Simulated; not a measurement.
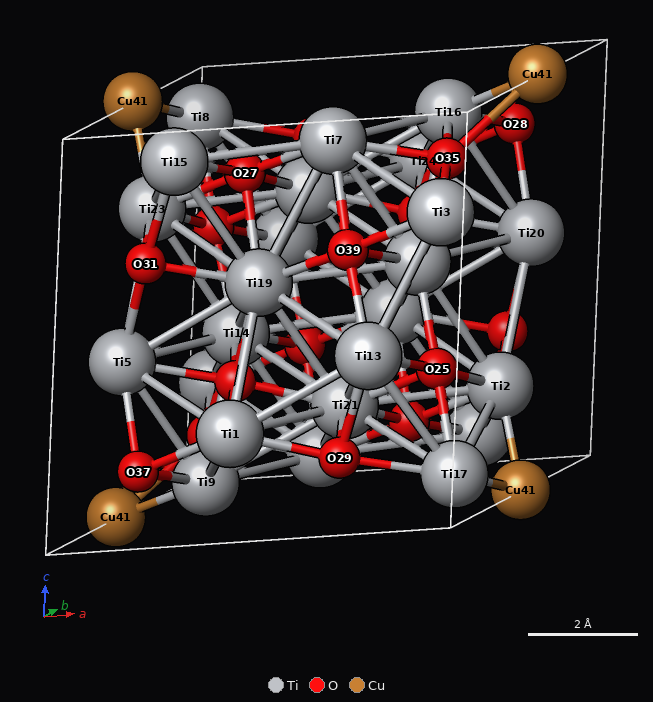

**Figure 1.** The starting structure (ball-and-stick view of the cell of the calculation, seen slightly off an axis; atoms are numbered from 1 in the order of the input). An atom can appear more than once, as a periodic image. Near neighbours in the periodic cell (some may lie outside the picture): Ti has 4 O at 2.03 to 2.17 Å and 12 Ti at 2.90 to 3.06 Å; Ti has 1 Cu at 2.05 to 2.11 Å, 4 O at 2.04 to 2.16 Å and 12 Ti at 2.90 to 3.06 Å; O has 6 Ti at 2.03 to 2.17 Å; O has 1 Cu at 2.38 to 2.41 Å and 6 Ti at 2.04 to 2.17 Å; Cu has 2 O at 2.38 to 2.41 Å and 6 Ti at 2.05 to 2.11 Å.

**Run report: Ti₂₄CuO₁₆, geometry relaxation (part 1 of 3)**

- system: Ti₂₄CuO₁₆ (defect cell, 41 atoms in the cell)
- method: DFT PBE, scalar-relativistic, plane waves, PAW, spin-polarised

The structure derives from a Materials Project entry. Figures and captions count atoms from 1; the log counts them from 0 in places.

**Input**
```yaml
crystal:
  lattice:
    - [-5.102133, -2.945718, 4.953795]
    - [5.102133, -2.945718, 4.953795]
    - [0.0, 5.891435, 4.953795]
  atoms:
    - { symbol: Ti, position: [0.4154, 0.0846, 0.25] }
    - { symbol: Ti, position: [0.9106795475, 0.5847435731, 0.2455920332], spin: 0.5 }
    - { symbol: Ti, position: [0.9154, 0.0846, 0.75] }
    - { symbol: Ti, position: [0.4154, 0.5846, 0.75] }
    - { symbol: Ti, position: [0.0846, 0.25, 0.4154] }
    - { symbol: Ti, position: [0.5846, 0.75, 0.4154] }
    - { symbol: Ti, position: [0.5846, 0.25, 0.9154] }
    - { symbol: Ti, position: [0.0827055309, 0.7517506143, 0.91735284], spin: 0.5 }
    - { symbol: Ti, position: [0.248570071, 0.4132475823, 0.0866508747], spin: 0.5 }
    - { symbol: Ti, position: [0.75, 0.9154, 0.0846] }
    - { symbol: Ti, position: [0.75, 0.4154, 0.5846] }
    - { symbol: Ti, position: [0.25, 0.9154, 0.5846] }
    - { symbol: Ti, position: [0.75, 0.0846, 0.4154] }
    - { symbol: Ti, position: [0.25, 0.5846, 0.4154] }
    - { symbol: Ti, position: [0.25, 0.0846, 0.9154] }
    - { symbol: Ti, position: [0.7536384808, 0.5859021974, 0.9143246739], spin: 0.5 }
    - { symbol: Ti, position: [0.918944731, 0.251642726, 0.0904404796], spin: 0.5 }
    - { symbol: Ti, position: [0.4154, 0.75, 0.0846] }
    - { symbol: Ti, position: [0.4154, 0.25, 0.5846] }
    - { symbol: Ti, position: [0.9154, 0.75, 0.5846] }
    - { symbol: Ti, position: [0.5846, 0.4154, 0.25] }
    - { symbol: Ti, position: [0.0846, 0.9154, 0.25] }
    - { symbol: Ti, position: [0.0866536504, 0.4179271337, 0.7549921063], spin: 0.5 }
    - { symbol: Ti, position: [0.5846, 0.9154, 0.75] }
    - { symbol: O, position: [0.8349106295, 0.3387205355, 0.3342849607] }
    - { symbol: O, position: [0.337461, 0.837461, 0.337461] }
    - { symbol: O, position: [0.3382973795, 0.3433813062, 0.8375704757] }
    - { symbol: O, position: [0.8344019425, 0.8366338752, 0.8372277708] }
    - { symbol: O, position: [0.662539, 0.162539, 0.162539] }
    - { symbol: O, position: [0.164829954, 0.6569860975, 0.1631622237] }
    - { symbol: O, position: [0.162539, 0.162539, 0.662539] }
    - { symbol: O, position: [0.662539, 0.662539, 0.662539] }
    - { symbol: O, position: [0.337461, 0.337461, 0.337461] }
    - { symbol: O, position: [0.837461, 0.837461, 0.337461] }
    - { symbol: O, position: [0.8373977829, 0.3420100385, 0.8394874432] }
    - { symbol: O, position: [0.337461, 0.837461, 0.837461] }
    - { symbol: O, position: [0.1677458018, 0.1538744207, 0.1633715229] }
    - { symbol: O, position: [0.6637430713, 0.6569122523, 0.1643819864] }
    - { symbol: O, position: [0.662539, 0.162539, 0.662539] }
    - { symbol: O, position: [0.1574369426, 0.663450514, 0.6645707162] }
    - { symbol: Cu, position: [-0.0004026308, 0.5018285787, 0.0040265883], spin: 0.5 }
magnetization:
  spin_polarized: true
basis:
  ecutwfc: 420
  fft_grid_basis: typed
kpoints:
  mp_grid: { grid: [3, 3, 3] }
hamiltonian:
  xc: pbe
  pseudopotentials: { kind: paw }
scf:
  occupations: { method: gaussian, width: 0.05 }
output:
  forces: true
  stress: false
  eigenvalues: false
  bader: false
  write_density: false
  volumetric_format: npy
  populations: true
relax:
  adjacent_minimum: "off"
  max_steps: 30
  f_tol: 0.05
```

Machine: 4 threads of Arm Neoverse V1, 24 GiB of memory available, shared host.

Launched with:
```bash
dft run input.yaml --threads 4 --pin off --max-ram 10240MiB --backend cpu --events-out ev --progress --plain --runs-dir out
```

**What the program printed**
```
settings of this run that can trade accuracy for cost: output.eigenvalues: false. Do not mix this run's numbers with those of runs without the same settings; the input reference describes each key
Engine: dft, aarch64-unknown-linux-gnu
Pseudopotentials: kind: paw
Pseudopotential: Ti, paw, valence charge 12, recommended cutoff 420 eV (normal), Ti.paw
Pseudopotential: O, paw, valence charge 6, recommended cutoff 420 eV (normal), O.paw
Pseudopotential: Cu, paw, valence charge 19, recommended cutoff 420 eV (normal), Cu.paw
Functional definition: PBE
  parameter kappa = 0.804
  parameter beta = 0.06672455060314922
  exchange = pbe_x(kappa = kappa, mu = beta*pi^2/3)
  correlation = pbe_c(beta = beta)
Crystal: 41 atoms, lattice volume = 446.717 Å³
Basis set: ecut = 420 eV, 8729 PW (Γ), exchange–correlation on 108×108×108 points (8 copies of the dense FFT grid, shifted against one another)
Bands: 245, of which v1, the nominal top of the filled ones, is band 202 counted from 1 (201 counted from 0)
Symmetry: 1 space group operations
Space group: P1 (ITA 1), of the structure as read, at distance tolerance 7.6e-5 Å
Magnetic group: BNS 1.1 (UNI 1), of the structure as read, at distance tolerance 7.6e-5 Å
k-points: 14 of 27 (time reversal used)
Non-local potential: Ti, projectors of the file, l = 0: 3, l = 1: 2, l = 2: 3, l = 3: 1
Non-local potential: O, projectors of the file, l = 0: 2, l = 1: 2, l = 2: 1
Non-local potential: Cu, projectors of the file, l = 0: 3, l = 1: 2, l = 2: 3, l = 3: 1
PAW form: soft (Blöchl's): semilocal exchange-correlation on the pseudo side does not see the compensation charge
PAW one-centre angular grid: Ti, 590 points (default); XC on 64 Gauss nodes
PAW one-centre angular grid: O, 110 points (default); XC on 64 Gauss nodes
PAW one-centre angular grid: Cu, 590 points (default); XC on 64 Gauss nodes
Initial density: superposition of atomic densities (chi_scale 0.1, normalization cell, long waves kept (reshape's long-wave potential 0.11 eV rms))
Starting moments: Σ|m| = 3.5 μB on 7 of 41 sites
Initial wavefunctions: pseudopotential atomic-orbital guess
Functional: x = pbe(κ = 0.804, μ = 0.2195149727645171), c = pbe(β = 0.06672455060314922)
SCF iter   1: F=—  HF=-75742.279134 eV  |F-HF|=—  |Δ(HF+E_count)|=         —  Δρ=6.15e-2 (↑6.02e-2 ↓6.15e-2)  dr2=7.29e1  dr2_m=3.24e-1  M=0.512 μB ∫|m|=2.044 μB  β_m=0.30  ethr=3.10e-3  ⟨swp⟩=5.1  Hψ=24547  notcnv=0  defer=1
Mixer restart at iter 1: flushing history
preconditioner: auto → Kerker (q_TF=auto, 2.682 Å⁻¹)  [metal: Δε(μ)=0.007 eV  Ē_g=8.294 eV  σ=0.050 eV  W_gap=0.08  n_scr=142 (ndim 8)  ℏωp=25.0 eV  f_vac=0.000  D(μ)=10.26/eV (n_scr^D=62)]
spin=Collinear: Kerker preconditioning applied to the charge; magnetization (m = ρ↑ − ρ↓) channel mixes plain (no charge-response kernel on spin).
SCF iter   2: F=—  HF=-75733.094827 eV  |F-HF|=—  |Δ(HF+E_count)|=    9.18e0  Δρ=2.56e-2 (↑2.26e-2 ↓2.56e-2)  dr2=1.73e1  dr2_m=1.80e-1  M=0.426 μB ∫|m|=1.880 μB  β_m=0.38  ethr=3.10e-3  ⟨swp⟩=3.0  Hψ=11101  notcnv=0  defer=1019
SCF iter   3: F=—  HF=-75733.404082 eV  |F-HF|=—  |Δ(HF+E_count)|=   3.09e-1  Δρ=1.56e-2 (↑1.26e-2 ↓1.56e-2)  dr2=8.65e0  dr2_m=7.78e-2  M=0.317 μB ∫|m|=1.511 μB  β_m=0.69  ethr=3.10e-3  ⟨swp⟩=2.0  Hψ=9825  notcnv=0  defer=1023
SCF iter   4: F=—  HF=-75733.042637 eV  |F-HF|=—  |Δ(HF+E_count)|=   3.61e-1  Δρ=1.51e-2 (↑1.51e-2 ↓1.50e-2)  dr2=6.59e0  dr2_m=5.92e-3  M=0.055 μB ∫|m|=0.636 μB  β_m=0.55  ethr=2.15e-3  ⟨swp⟩=3.0  Hψ=13482  notcnv=0  defer=1010
SCF iter   5: F=—  HF=-75732.233852 eV  |F-HF|=—  |Δ(HF+E_count)|=   8.09e-1  Δρ=6.04e-3 (↑6.04e-3 ↓5.36e-3)  dr2=4.64e-1  dr2_m=2.94e-3  M=0.014 μB ∫|m|=0.449 μB  β_m=0.62  ethr=1.63e-3  ⟨swp⟩=2.8  Hψ=13702  notcnv=0  defer=1014
SCF iter   6: F=—  HF=-75732.645551 eV  |F-HF|=—  |Δ(HF+E_count)|=   4.12e-1  Δρ=2.72e-3 (↑2.72e-3 ↓2.46e-3)  dr2=1.59e-1  dr2_m=1.54e-3  M=0.016 μB ∫|m|=0.332 μB  β_m=0.60  ethr=1.15e-4  ⟨swp⟩=2.5  Hψ=13759  notcnv=0  defer=1012
SCF iter   7: F=—  HF=-75732.660056 eV  |F-HF|=—  |Δ(HF+E_count)|=         —  Δρ=2.74e-3 (↑2.74e-3 ↓2.41e-3)  dr2=1.56e-1  dr2_m=1.56e-3  M=-0.010 μB ∫|m|=0.168 μB  β_m=0.60  ethr=3.94e-5  ⟨swp⟩=2.0  Hψ=12708  notcnv=0  defer=1012
Mixer restart at iter 7: flushing history
SCF iter   8: F=—  HF=-75732.671613 eV  |F-HF|=—  |Δ(HF+E_count)|=   1.16e-2  Δρ=3.33e-3 (↑3.26e-3 ↓3.33e-3)  dr2=1.57e-1  dr2_m=6.19e-4  M=-0.007 μB ∫|m|=0.108 μB  β_m=0.36  ethr=3.87e-5  ⟨swp⟩=2.1  Hψ=13762  notcnv=0  defer=1006
SCF iter   9: F=—  HF=-75732.645392 eV  |F-HF|=—  |Δ(HF+E_count)|=   2.62e-2  Δρ=7.96e-4 (↑7.96e-4 ↓7.62e-4)  dr2=1.15e-2  dr2_m=5.54e-4  M=-0.007 μB ∫|m|=0.102 μB  β_m=0.66  ethr=3.87e-5  ⟨swp⟩=2.0  Hψ=12714  notcnv=0  defer=1006
SCF iter  10: F=—  HF=-75732.643908 eV  |F-HF|=—  |Δ(HF+E_count)|=   1.48e-3  Δρ=6.42e-4 (↑6.13e-4 ↓6.42e-4)  dr2=9.11e-3  dr2_m=5.29e-5  M=-0.003 μB ∫|m|=0.035 μB  β_m=0.54  ethr=2.85e-6  ⟨swp⟩=3.0  Hψ=12614  notcnv=0  defer=1006
SCF iter  11: F=—  HF=-75732.642896 eV  |F-HF|=—  |Δ(HF+E_count)|=   1.01e-3  Δρ=1.80e-4 (↑1.63e-4 ↓1.80e-4)  dr2=1.11e-3  dr2_m=8.13e-6  M=-0.001 μB ∫|m|=0.017 μB  β_m=0.57  ethr=2.26e-6  ⟨swp⟩=2.0  Hψ=12508  notcnv=0  defer=1006
SCF iter  12: F=—  HF=-75732.642937 eV  |F-HF|=—  |Δ(HF+E_count)|=   4.17e-5  Δρ=1.27e-4 (↑1.09e-4 ↓1.27e-4)  dr2=4.26e-4  dr2_m=1.65e-6  M=-0.001 μB ∫|m|=0.008 μB  β_m=0.59  ethr=2.75e-7  ⟨swp⟩=2.0  Hψ=8629  notcnv=0  defer=1006
SCF iter  13: F=—  HF=-75732.642860 eV  |F-HF|=—  |Δ(HF+E_count)|=   7.75e-5  Δρ=6.03e-5 (↑6.03e-5 ↓5.59e-5)  dr2=1.04e-4  dr2_m=2.86e-7  M=-0.000 μB ∫|m|=0.004 μB  β_m=0.60  ethr=1.06e-7  ⟨swp⟩=2.0  Hψ=8493  notcnv=0  defer=1006
SCF iter  14: F=—  HF=-75732.642875 eV  |F-HF|=—  |Δ(HF+E_count)|=   1.54e-5  Δρ=3.86e-5 (↑3.86e-5 ↓3.83e-5)  dr2=4.37e-5  dr2_m=6.79e-8  M=-0.000 μB ∫|m|=0.002 μB  β_m=0.58  ethr=2.57e-8  ⟨swp⟩=2.0  Hψ=8176  notcnv=0  defer=1006
SCF iter  15: F=-75732.642878 eV  HF=-75732.642882 eV  |F-HF|=3.18e-6  |Δ(HF+E_count)|=   6.30e-6  Δρ=1.52e-5 (↑1.52e-5 ↓1.26e-5)  dr2=3.67e-6  dr2_m=5.66e-8  M=-0.000 μB ∫|m|=0.001 μB  ethr=1.08e-8  ⟨swp⟩=2.0  Hψ=16058  notcnv=0
WARN: the starting moments were not kept: the SCF closed with an absolute magnetisation of 1.3e-3 μB, where they sum to 3.5 μB in size (7 sites). That is at most 0.1 of that sum. Measured as dr2_m measures the in/out step, that magnetisation stands 4.2e-8 eV from none, at or under the dr2_threshold of 6.3e-5 eV: it is no larger than a step whose dr2_m would equal this threshold. The system may hold no moment; this SCF shows only that its start led to no more than that. To try another start: raise the starting moments (crystal.atoms[].spin, magnetization.per_species, magnetization.initial_magnetization, or on a non-collinear deck that types none of these the spinor_matrix: blocks that start its atoms; where the total moment is fixed, keep their sum and leave initial_magnetization as it is; typed ones take the place of any that the run laid by itself, positive ones on a crystal's lanthanoids without a Hubbard term where scf.initial_density.shell_occupations: [] is typed) or, if the notice of its spin-set hold's release reads "site moments contracting" or "site moments show no strong build", lengthen the hold (scf.mixing.spin_hold: { on: { confirm: 4 } }). Each may lead to a state that holds a moment. A second SCF, from the converged charge density, with the starting moments and any scf.initial_density.shell_occupations laid on it anew, would have followed, and was not run: the deck does not ask for one (magnetization.retry_lost_moments is false, the default). To let it run, set magnetization.retry_lost_moments: true and run the deck again, where that key's refused combinations let it; where memory then withholds it, that run's warning says so.
SCF 1 converged in 15 iterations: F = -75732.642878 eV  dr2 = 3.67e-6
  greatest PAW one-centre occupation: 1.000 electrons in one spin orbital (limit 2), on the Cu atom at site 40 (counted from 0), in its partial waves of l = 0
relax step   1: F+E_penalty+E_count = -75732.64287842 eV  Δ(F+E_penalty+E_count) = +0.000e0 eV  max|allowed force component| = 4.061e0 eV/Å  Δτ_max = 0.0000 Å  (15 SCF iters, dr2 threshold 6.25e-5 eV, accepted)
Initial density: handed on by an earlier stage of this run
Starting moments: Σ|m| = 3.5 μB on 7 of 41 sites; this step starts from the density that it was given
Initial wavefunctions: those handed on with the density
iter 1 solved again at ethr=2.00e-3 eV; its pass at ethr=3.10e-3 eV (dr2=8.07e0 eV) is discarded
SCF iter   1: F=—  HF=-75736.133333 eV  |F-HF|=—  |Δ(HF+E_count)|=         —  Δρ=1.29e-2 (↑1.29e-2 ↓1.27e-2)  dr2=8.10e0  dr2_m=9.71e-2  M=-0.018 μB ∫|m|=0.124 μB  β_m=0.30  ethr=2.00e-3  ⟨swp⟩=1.0  Hψ=24335  notcnv=0  defer=919
preconditioner: auto → Kerker (q_TF=auto, 2.682 Å⁻¹)  [metal: Δε(μ)=0.054 eV  Ē_g=8.754 eV  σ=0.050 eV  W_gap=0.47  n_scr=142 (ndim 8)  ℏωp=25.0 eV  f_vac=0.000  D(μ)=11.40/eV (n_scr^D=80)]
spin=Collinear: Kerker preconditioning applied to the charge; magnetization (m = ρ↑ − ρ↓) channel mixes plain (no charge-response kernel on spin).
SCF iter   2: F=—  HF=-75735.922816 eV  |F-HF|=—  |Δ(HF+E_count)|=   2.11e-1  Δρ=8.27e-3 (↑8.27e-3 ↓8.21e-3)  dr2=2.90e0  dr2_m=5.08e-2  M=-0.011 μB ∫|m|=0.097 μB  β_m=0.35  ethr=2.00e-3  ⟨swp⟩=2.0  Hψ=8160  notcnv=0  defer=968
preconditioner: auto → Resta (q_TF=auto, 2.682 Å⁻¹)  ε∞=9.0  [insulator: Δε(μ)=0.061 eV  Ē_g=8.832 eV  σ=0.050 eV  W_gap=0.53  n_scr=142 (ndim 8)  ℏωp=25.0 eV  f_vac=0.000  D(μ)=10.16/eV (n_scr^D=62)  ε∞_Penn≈9.0]
spin=Collinear: Resta preconditioning applied to the charge; magnetization (m = ρ↑ − ρ↓) channel mixes plain (no charge-response kernel on spin).
SCF iter   3: F=—  HF=-75735.688520 eV  |F-HF|=—  |Δ(HF+E_count)|=   2.34e-1  Δρ=5.87e-3 (↑5.81e-3 ↓5.87e-3)  dr2=1.68e0  dr2_m=1.81e-2  M=-0.005 μB ∫|m|=0.065 μB  β_m=0.36  ethr=7.20e-4  ⟨swp⟩=2.2  Hψ=13811  notcnv=0  defer=964
SCF iter   4: F=—  HF=-75735.423760 eV  |F-HF|=—  |Δ(HF+E_count)|=   2.65e-1  Δρ=1.72e-3 (↑1.72e-3 ↓1.72e-3)  dr2=9.43e-2  dr2_m=2.32e-4  M=0.001 μB ∫|m|=0.021 μB  β_m=0.43  ethr=4.18e-4  ⟨swp⟩=2.3  Hψ=8172  notcnv=0  defer=964
SCF iter   5: F=—  HF=-75735.422612 eV  |F-HF|=—  |Δ(HF+E_count)|=   1.15e-3  Δρ=1.46e-3 (↑1.44e-3 ↓1.46e-3)  dr2=6.57e-2  dr2_m=1.45e-4  M=0.002 μB ∫|m|=0.009 μB  β_m=0.40  ethr=2.34e-5  ⟨swp⟩=2.0  Hψ=10157  notcnv=0  defer=986
SCF iter   6: F=—  HF=-75735.423214 eV  |F-HF|=—  |Δ(HF+E_count)|=   6.02e-4  Δρ=8.63e-4 (↑8.32e-4 ↓8.63e-4)  dr2=1.24e-2  dr2_m=6.53e-5  M=0.001 μB ∫|m|=0.007 μB  β_m=0.55  ethr=1.63e-5  ⟨swp⟩=2.0  Hψ=7744  notcnv=0  defer=986
SCF iter   7: F=—  HF=-75735.423344 eV  |F-HF|=—  |Δ(HF+E_count)|=   1.30e-4  Δρ=3.57e-4 (↑3.57e-4 ↓3.53e-4)  dr2=3.60e-3  dr2_m=1.33e-5  M=0.000 μB ∫|m|=0.003 μB  β_m=0.53  ethr=3.08e-6  ⟨swp⟩=2.0  Hψ=7998  notcnv=0  defer=986
SCF iter   8: F=—  HF=-75735.423318 eV  |F-HF|=—  |Δ(HF+E_count)|=   2.58e-5  Δρ=2.54e-4 (↑2.54e-4 ↓2.50e-4)  dr2=2.00e-3  dr2_m=6.15e-6  M=0.000 μB ∫|m|=0.002 μB  β_m=0.45  ethr=8.93e-7  ⟨swp⟩=2.0  Hψ=8891  notcnv=0  defer=986
SCF iter   9: F=—  HF=-75735.423453 eV  |F-HF|=—  |Δ(HF+E_count)|=   1.34e-4  Δρ=9.39e-5 (↑9.39e-5 ↓9.25e-5)  dr2=1.53e-4  dr2_m=5.56e-7  M=0.000 μB ∫|m|=0.002 μB  β_m=0.53  ethr=4.95e-7  ⟨swp⟩=2.0  Hψ=7912  notcnv=0  defer=986
SCF iter  10: F=—  HF=-75735.423515 eV  |F-HF|=—  |Δ(HF+E_count)|=   6.24e-5  Δρ=5.53e-5 (↑5.53e-5 ↓5.49e-5)  dr2=4.91e-5  dr2_m=1.88e-7  M=0.000 μB ∫|m|=0.001 μB  β_m=0.73  ethr=3.80e-8  ⟨swp⟩=2.0  Hψ=12506  notcnv=0  defer=986
SCF iter  11: F=-75735.423431 eV  HF=-75735.423523 eV  |F-HF|=9.19e-5  |Δ(HF+E_count)|=   7.97e-6  Δρ=5.08e-5 (↑5.08e-5 ↓5.02e-5)  dr2=9.72e-5  dr2_m=8.48e-8  M=0.000 μB ∫|m|=0.001 μB  ethr=1.22e-8  ⟨swp⟩=1.0  Hψ=19500  notcnv=0
the starting moments were not kept: the SCF closed with an absolute magnetisation of 6.9e-4 μB, where they sum to 3.5 μB in size (7 sites). That is at most 0.1 of that sum. Measured as dr2_m measures the in/out step, that magnetisation stands 1.2e-8 eV from none, at or under the dr2_threshold of 1.0e-4 eV: it is no larger than a step whose dr2_m would equal this threshold.
SCF 2 converged in 11 iterations: F = -75735.423431 eV  dr2 = 9.72e-5
relax step   2: F+E_penalty+E_count = -75735.42343108 eV  Δ(F+E_penalty+E_count) = -2.781e0 eV  max|allowed force component| = 8.371e-1 eV/Å  Δτ_max = 0.1908 Å  (11 SCF iters, dr2 threshold 1.00e-4 eV, accepted)
iter 1 solved again at ethr=1.39e-4 eV; its pass at ethr=3.10e-3 eV (dr2=5.60e-1 eV) is discarded
```

Cost: the run behind this (41 atoms in its input) took 18 min of wall time on 4 threads of Arm Neoverse V1. The machine was shared with other jobs. The program was a development build.
